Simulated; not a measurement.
# Eu: which moments are parallel?

Eu in the hexagonal space group P6̄m2. Collinear spins, LDA+U. Arrows show the moments; their direction in space is only a way to draw them. Thin lines mark a cell that repeats in the calculation.

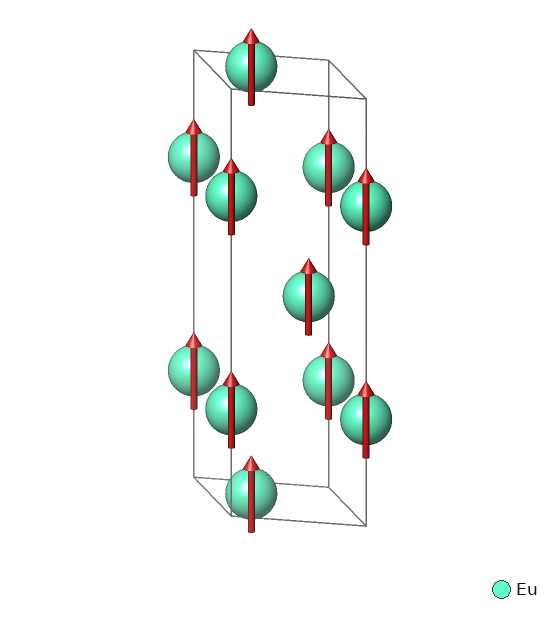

The Eu atoms carry 7.22 μB each, as the program attributes them to the atoms. All Eu moments point the same way: the order is ferromagnetic. Whether this order is the lowest in energy takes runs of other orders to tell.

The run (SCF and magnetic anisotropy, from a saved state, LDA+U, spin-polarised, Eu, 4 atoms, k-mesh 12×12×4, cutoff 420 eV) took 2.6 min on 4 threads of Arm Neoverse V2, shared host. The earlier runs whose files it reads are not counted.
